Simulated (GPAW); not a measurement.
# Ba3SnS (model structure): what the settings do to the optical spectrum

Aim: to see which settings the spectrum of Ba3SnS (model structure) depends on, and what each costs. The structure is a model built here, which may or may not match a known phase. It was built so: All O replaced by S and Pb replaced by Sn in the Pm-3m structure of Ba3PbO. The cell given below was relaxed beforehand with the unnamed code.

Method: DFT, revPBE, plane-wave PAW (GPAW data sets), scalar-relativistic, RPA, optical limit, in GPAW 26.7.0.

## 1. The starting structure

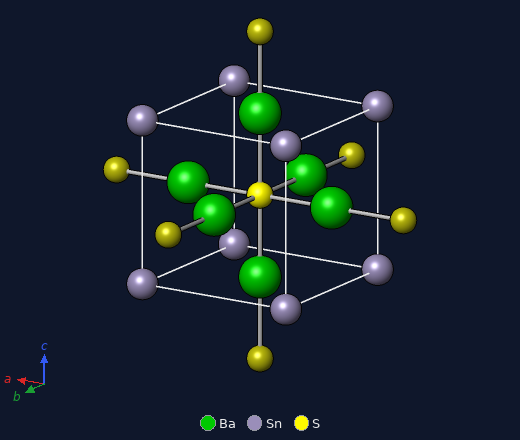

The cell as given, from a free direction (barium green, tin purple, sulfur yellow). Some periodic images of atoms are drawn too.

As a file:

```cif
data_structure
_symmetry_space_group_name_H-M 'P 1'
_symmetry_Int_Tables_number 1
_cell_length_a 6.0574
_cell_length_b 6.0574
_cell_length_c 6.0574
_cell_angle_alpha 90.000
_cell_angle_beta 90.000
_cell_angle_gamma 90.000
_cell_volume 222.26
loop_
_atom_site_label
_atom_site_type_symbol
_atom_site_fract_x
_atom_site_fract_y
_atom_site_fract_z
_atom_site_occupancy
Ba1 Ba 0.50000 0.50000 0.00000 1
Ba2 Ba 0.50000 0.00000 0.50000 1
Ba3 Ba 0.00000 0.50000 0.50000 1
Sn4 Sn 0.00000 0.00000 0.00000 1
S5 S 0.50000 0.50000 0.50000 1
```

## 2. Ground state

The self-consistent density comes first; it also tells whether there is a gap, which decides the occupations and the need for a Drude term.

This step: DFT, revPBE, plane-wave PAW (GPAW data sets), scalar-relativistic, ground state (GPAW 26.7.0).

Input file gs.py:

```python
from ase import Atoms
from ase.dft.bandgap import bandgap
from gpaw import GPAW, PW, FermiDirac

atoms = Atoms(['Ba', 'Ba', 'Ba', 'Sn', 'S'],
              cell=[[6.05739330, 0.00000000, 0.00000000],
                    [0.00000000, 6.05739330, 0.00000000],
                    [0.00000000, 0.00000000, 6.05739330]],
              scaled_positions=[[0.50000000, 0.50000000, 1.00000000],
                                [0.50000000, 1.00000000, 0.50000000],
                                [0.00000000, 0.50000000, 0.50000000],
                                [1.00000000, 0.00000000, 1.00000000],
                                [0.50000000, 0.50000000, 0.50000000]],
              pbc=[True, True, True])
atoms.calc = GPAW(mode=PW(400), xc='revPBE', kpts={'size': (4, 4, 4), 'gamma': True},
                  occupations=FermiDirac(0.05), maxiter=150, txt='gs.txt')
print('energy (eV)', atoms.get_potential_energy())
print('Fermi level (eV)', atoms.calc.get_fermi_level())
print('valence electrons', atoms.calc.get_number_of_electrons())
print('gap (eV)', bandgap(atoms.calc, output=None)[0])
print('direct gap (eV)', bandgap(atoms.calc, direct=True, output=None)[0])
atoms.calc.write('gs.gpw')
```

Command:

```console
OMP_NUM_THREADS=1 python gs.py
```

Numbers of over 12 decimals in the logs are rounded to 6 here.

The log of the run:

```text
__  _  _
 | _ |_)|_||  |
 |__||  | ||/\| - 26.7.0

Versions:
  Python: 3.12.14
  ASE:    3.29.0
  Numpy:  2.5.5
  Scipy:  1.18.1
  Libxc:  7.0.0

Input parameters:
  mode=PW(ecut=400.0),
  kpts=MonkhorstPack(size=(4, 4, 4), gamma=True),
  maxiter=150,
  occupations=Occupations(name='fermi-dirac', width=0.05, fixmagmom=False),
  xc=XC(name='revPBE')

Diagonalizing LCAO Hamiltonian
Converting LCAO to pw mode
[...]
| band index |      eig [eV] | occ [0-2] |
|          0 |       -23.149 |     2.000 |
|        ... |               |           |
|         16 |        -8.189 |     2.000 |
|         17 |        -7.737 |     2.000 |
[...]
|         26 |         5.996 |     0.695 |
|         27 |         6.129 |     0.072 |

No gap
No difference between direct/indirect transitions

--- standard output ---
energy (eV) -17.582689
Fermi level (eV) 5.964330
valence electrons 50.0
gap (eV) 0.0
direct gap (eV) 0.0
[key lines of the parts left out:]
Converged in 11 steps
Free energy:     -17.584987
dipole moment: (-16.267018, 16.267026, 57.060579)  # |e|*Ang
```

It took 19 s on 1 thread of Arm Neoverse V2, shared host; peak memory 0.19 GiB.

Read-outs, printed or worked out from the files:

* energy: -17.58 eV
* Fermi energy: 5.964 eV
* electrons: 50

There are states at the Fermi level within the smearing, so the occupations stay smeared and the carriers get a Drude term.

## 3. Bands for the response

The response needs many more empty bands than the density does.

This step: DFT, revPBE, plane-wave PAW (GPAW data sets), scalar-relativistic, bands at fixed density (GPAW 26.7.0).

Input file nscf.py:

```python
from ase.dft.bandgap import bandgap
from gpaw import GPAW, FermiDirac

calc = GPAW('gs.gpw').fixed_density(kpts={'size': (6, 6, 6), 'gamma': True}, nbands=55, convergence={'bands': 49},
                                    occupations=FermiDirac(0.05), txt='nscf.txt')
print('gap (eV)', bandgap(calc, output=None)[0])
print('direct gap (eV)', bandgap(calc, direct=True, output=None)[0])
calc.write('full.gpw', mode='all')
```

Command:

```console
OMP_NUM_THREADS=1 python nscf.py
```

The log of the run:

```text
Diagonalizing LCAO Hamiltonian
Converting LCAO to pw mode
convergence criteria:
- Maximum integral of absolute [eigenst]ate change: 4e-08 eV^2 / valence electron
maximum number of iterations: 150

SCF iterations
|iter     |      energy | eigst |  dens |
|iter:   1||             | +2.95 |       |
|iter:   2||             | +1.76 |       |
|iter:   3||             | +0.98 |       |
[...]
|iter:  13||             | -6.81 |       |
|iter:  14||             | -7.34 |       |
|iter:  15||             | -7.80c|       |
SCF steps: 15
  __  _  _
 | _ |_)|_||  |
 |__||  | ||/\| - 26.7.0

Versions:
  Python: 3.12.14
  ASE:    3.29.0
  Numpy:  2.5.5
  Scipy:  1.18.1
  Libxc:  7.0.0

Input parameters:
  mode=PW(ecut=400.0),
  convergence={'bands': 49},
  gpts=array([28, 28, 28]),
  kpts=MonkhorstPack(size=(6, 6, 6), gamma=True),
  maxiter=150,
  nbands=55,
  occupations=Occupations(name='fermi-dirac', width=0.05, fixmagmom=False),
  parallel={},
  xc=XC(name='revPBE')

--- standard output ---
gap (eV) 0.0
direct gap (eV) 0.0
```

The job ended after 82 s (1 thread; peak memory 0.28 GiB).

## 4. Dielectric function, RPA

Local fields let the induced charge screen the field inside the cell, which as a rule lowers ε, most along directions where the density is uneven.

This step: DFT, revPBE, plane-wave PAW (GPAW data sets), scalar-relativistic, RPA, optical limit (GPAW 26.7.0).

Input file df.py:

```python
from gpaw.response.df import DielectricFunction

df = DielectricFunction('full.gpw', frequencies={'type': 'nonlinear', 'domega0': 0.03, 'omega2': 8},
                        ecut=50,
                        eta=0.2,
                        nbands=49,
                        rate=0.1,
                        txt='df.txt')
for direction in ['x']:
    df.get_dielectric_function(xc='RPA', direction=direction, filename=f'df_{direction}.csv')
```

Command:

```console
OMP_NUM_THREADS=1 python df.py
```

The log of the run:

```text
Using integrator: PointIntegrator
NonLinearFrequencyDescriptor(from 0.000 to 38.041 eV, 428 points)
Nonperiodic BCs:  [False False False]
Using integrator: PointIntegrator
NonLinearFrequencyDescriptor(from 0.000 to 38.041 eV, 428 points)
Nonperiodic BCs:  [False False False]
Using integrator: PointIntegrator

Calculating chi0 body with:
    Ground state adapter containing:
    Number of spins: 1
    Number of kpoints: 216
    Number of irreducible kpoints: 20
    Number of completely occupied states: 22
    Number of partially occupied states: 31

[...]
Integral kind: spectral function wings

Calculating drude chi0 with:
    Number of frequency points:428
    Plasma frequency decay rate: 0.1 eV

    Ground state adapter containing:
    Number of spins: 1
    Number of kpoints: 216
    Number of irreducible kpoints: 20
    Number of completely occupied states: 22
    Number of partially occupied states: 31

Symmetries of q_c:
    Direct symmetries (Uq -> q): 48
    Indirect symmetries (TUq -> q): 0
In total 48 allowed symmetries.

20 groups of equivalent kpoints. 90.740741% reduction.

Integral kind: intraband
Plasma frequency:
[[1.42+0.j 0.  -0.j 0.  +0.j]
 [0.  -0.j 1.42+0.j 0.  +0.j]
 [0.  +0.j 0.  +0.j 1.42+0.j]]
```

The job ended after 23 s (1 thread; peak memory 0.95 GiB).

The Im ε, E ∥ x has structure finer than the step of the table below, so its rows give means over 0.5 eV, whole bins alone (the curve runs from 0.305 to 7.67 eV). Peaks (eV: height): 1.73: 11.4, 6.60: 3.02.

Sum at mesh points, not converged in k. The Im ε, E ∥ x by photon energy; means over each step:

| photon energy (eV) | Im ε, E ∥ x |
| --- | --- |
| 1.0 | 13.4 |
| 1.5 | 10.5 |
| 2.0 | 10.4 |
| 2.5 | 8.05 |
| 3.0 | 5.48 |
| 3.5 | 4.44 |
| 4.0 | 4.09 |
| 4.5 | 3.35 |
| 5.0 | 2.26 |
| 5.5 | 1.56 |
| 6.0 | 1.59 |
| 6.5 | 2.63 |
| 7.0 | 2.29 |

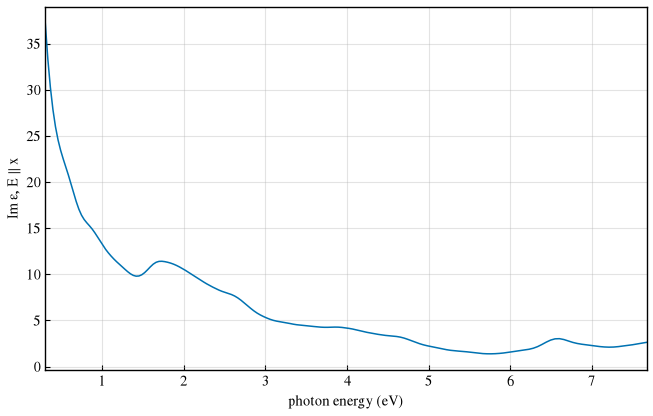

Im ε, E ∥ x, plotted against photon energy.

## 5. ALDA kernel

ALDA on top of RPA lets exchange and correlation respond too.

This step: DFT, revPBE, plane-wave PAW (GPAW data sets), scalar-relativistic, linear-response TDDFT with the ALDA kernel, optical limit (GPAW 26.7.0).

Edit df.py of step 4 so:

```diff
@@ -9,2 +9,2 @@
 for direction in ['x']:
-    df.get_dielectric_function(xc='RPA', direction=direction, filename=f'df_{direction}.csv')
+    df.get_dielectric_function(xc='ALDA', direction=direction, filename=f'df_{direction}.csv')
```

Command:

```console
OMP_NUM_THREADS=1 python df.py
```

The log of the run:

```text
Using integrator: PointIntegrator
NonLinearFrequencyDescriptor(from 0.000 to 38.041 eV, 428 points)
Nonperiodic BCs:  [False False False]
Using integrator: PointIntegrator
NonLinearFrequencyDescriptor(from 0.000 to 38.041 eV, 428 points)
Nonperiodic BCs:  [False False False]
Using integrator: PointIntegrator

Calculating chi0 body with:
    Ground state adapter containing:
    Number of spins: 1
    Number of kpoints: 216
    Number of irreducible kpoints: 20
    Number of completely occupied states: 22
    Number of partially occupied states: 31

[...]
Integral kind: spectral function wings

Calculating drude chi0 with:
    Number of frequency points:428
    Plasma frequency decay rate: 0.1 eV

    Ground state adapter containing:
    Number of spins: 1
    Number of kpoints: 216
    Number of irreducible kpoints: 20
    Number of completely occupied states: 22
    Number of partially occupied states: 31

Symmetries of q_c:
    Direct symmetries (Uq -> q): 48
    Indirect symmetries (TUq -> q): 0
In total 48 allowed symmetries.

20 groups of equivalent kpoints. 90.740741% reduction.

Integral kind: intraband
Plasma frequency:
[[1.42+0.j 0.  -0.j 0.  +0.j]
 [0.  -0.j 1.42+0.j 0.  +0.j]
 [0.  +0.j 0.  +0.j 1.42+0.j]]
```

The job ended after 36 s (1 thread; peak memory 2.2 GiB).

The Im ε has structure finer than the step of the table below, so its rows give means over 0.5 eV, whole bins alone (the curve runs from 0.305 to 7.67 eV). Peaks (eV: height): base run 1.73: 11.4, 6.60: 3.02; ALDA kernel 1.73: 12.9, 6.55: 3.35.

The runs together. The Im ε by photon energy; means over each step:

| photon energy (eV) | base run | ALDA kernel |
| --- | --- | --- |
| 1.0 | 13.4 | 14.1 |
| 1.5 | 10.5 | 11.7 |
| 2.0 | 10.4 | 11.8 |
| 2.5 | 8.05 | 8.70 |
| 3.0 | 5.48 | 5.53 |
| 3.5 | 4.44 | 4.50 |
| 4.0 | 4.09 | 4.09 |
| 4.5 | 3.35 | 3.15 |
| 5.0 | 2.26 | 2.12 |
| 5.5 | 1.56 | 1.58 |
| 6.0 | 1.59 | 1.74 |
| 6.5 | 2.63 | 2.93 |
| 7.0 | 2.29 | 2.39 |

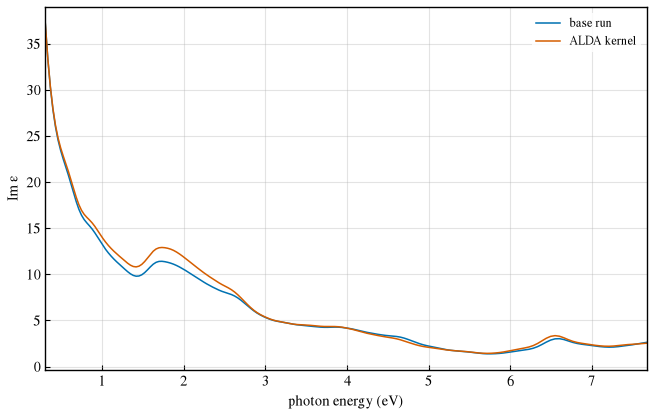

Im ε against photon energy.

## 6. Local-field cutoff, 20 eV

The size of the dielectric matrix is changed.

This step: DFT, revPBE, plane-wave PAW (GPAW data sets), scalar-relativistic, RPA, optical limit (GPAW 26.7.0).

Input file df.py:

```python
from gpaw.response.df import DielectricFunction

df = DielectricFunction('full.gpw', frequencies={'type': 'nonlinear', 'domega0': 0.03, 'omega2': 8},
                        ecut=20,
                        eta=0.2,
                        nbands=49,
                        rate=0.1,
                        txt='df.txt')
for direction in ['x']:
    df.get_dielectric_function(xc='RPA', direction=direction, filename=f'df_{direction}.csv')
```

Command:

```console
OMP_NUM_THREADS=1 python df.py
```

The log of the run:

```text
Using integrator: PointIntegrator
NonLinearFrequencyDescriptor(from 0.000 to 38.041 eV, 428 points)
Nonperiodic BCs:  [False False False]
Using integrator: PointIntegrator
NonLinearFrequencyDescriptor(from 0.000 to 38.041 eV, 428 points)
Nonperiodic BCs:  [False False False]
Using integrator: PointIntegrator

Calculating chi0 body with:
    Ground state adapter containing:
    Number of spins: 1
    Number of kpoints: 216
    Number of irreducible kpoints: 20
    Number of completely occupied states: 22
    Number of partially occupied states: 31

[...]
Integral kind: spectral function wings

Calculating drude chi0 with:
    Number of frequency points:428
    Plasma frequency decay rate: 0.1 eV

    Ground state adapter containing:
    Number of spins: 1
    Number of kpoints: 216
    Number of irreducible kpoints: 20
    Number of completely occupied states: 22
    Number of partially occupied states: 31

Symmetries of q_c:
    Direct symmetries (Uq -> q): 48
    Indirect symmetries (TUq -> q): 0
In total 48 allowed symmetries.

20 groups of equivalent kpoints. 90.740741% reduction.

Integral kind: intraband
Plasma frequency:
[[1.42+0.j 0.  -0.j 0.  +0.j]
 [0.  -0.j 1.42+0.j 0.  +0.j]
 [0.  +0.j 0.  +0.j 1.42+0.j]]
```

It took 16 s on 1 thread; peak memory 0.35 GiB.

The local-field cutoff is low, so local fields may not be converged.

The Im ε has structure finer than the step of the table below, so its rows give means over 0.5 eV, whole bins alone (the curve runs from 0.305 to 7.67 eV). Peaks (eV: height): base run 1.73: 11.4, 6.60: 3.02; local-field cutoff, 20 eV 1.73: 12.5, 6.55: 3.30.

The runs together. The Im ε by photon energy; means over each step:

| photon energy (eV) | base run | local-field cutoff, 20 eV |
| --- | --- | --- |
| 1.0 | 13.4 | 13.9 |
| 1.5 | 10.5 | 11.3 |
| 2.0 | 10.4 | 11.5 |
| 2.5 | 8.05 | 8.52 |
| 3.0 | 5.48 | 5.40 |
| 3.5 | 4.44 | 4.37 |
| 4.0 | 4.09 | 4.08 |
| 4.5 | 3.35 | 3.28 |
| 5.0 | 2.26 | 2.23 |
| 5.5 | 1.56 | 1.62 |
| 6.0 | 1.59 | 1.77 |
| 6.5 | 2.63 | 2.91 |
| 7.0 | 2.29 | 2.40 |

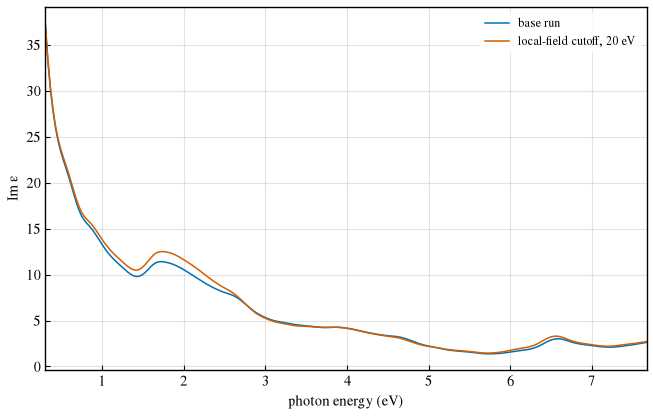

Im ε against photon energy.

## 7. Carrier damping, 0.4 eV

The carriers' scattering rate is a typed number in the Drude term.

Input file df.py:

```python
from gpaw.response.df import DielectricFunction

df = DielectricFunction('full.gpw', frequencies={'type': 'nonlinear', 'domega0': 0.03, 'omega2': 8},
                        ecut=50,
                        eta=0.2,
                        nbands=49,
                        rate=0.4,
                        txt='df.txt')
for direction in ['x']:
    df.get_dielectric_function(xc='RPA', direction=direction, filename=f'df_{direction}.csv')
```

Command:

```console
OMP_NUM_THREADS=1 python df.py
```

The log of the run:

```text
Using integrator: PointIntegrator
NonLinearFrequencyDescriptor(from 0.000 to 38.041 eV, 428 points)
Nonperiodic BCs:  [False False False]
Using integrator: PointIntegrator
NonLinearFrequencyDescriptor(from 0.000 to 38.041 eV, 428 points)
Nonperiodic BCs:  [False False False]
Using integrator: PointIntegrator

Calculating chi0 body with:
    Ground state adapter containing:
    Number of spins: 1
    Number of kpoints: 216
    Number of irreducible kpoints: 20
    Number of completely occupied states: 22
    Number of partially occupied states: 31

[...]
Integral kind: spectral function wings

Calculating drude chi0 with:
    Number of frequency points:428
    Plasma frequency decay rate: 0.4 eV

    Ground state adapter containing:
    Number of spins: 1
    Number of kpoints: 216
    Number of irreducible kpoints: 20
    Number of completely occupied states: 22
    Number of partially occupied states: 31

Symmetries of q_c:
    Direct symmetries (Uq -> q): 48
    Indirect symmetries (TUq -> q): 0
In total 48 allowed symmetries.

20 groups of equivalent kpoints. 90.740741% reduction.

Integral kind: intraband
Plasma frequency:
[[1.42+0.j 0.  -0.j 0.  +0.j]
 [0.  -0.j 1.42+0.j 0.  +0.j]
 [0.  +0.j 0.  +0.j 1.42+0.j]]
```

Wall time 23 s (1 thread); peak memory 0.95 GiB.

[end of part 1 of 2]

[Machine, clock and banner lines and Python warnings are left out of the logs.]

[Logs are printed without paths, hosts, clocks, repeated set-up lines and the standing remarks that a program may print on its own settings, such as how far it seeks lower states.]

[Hosts, paths, dates, database ids (printed as entryN), source tags and the programs' standing remarks are cut or masked in the printed files.]
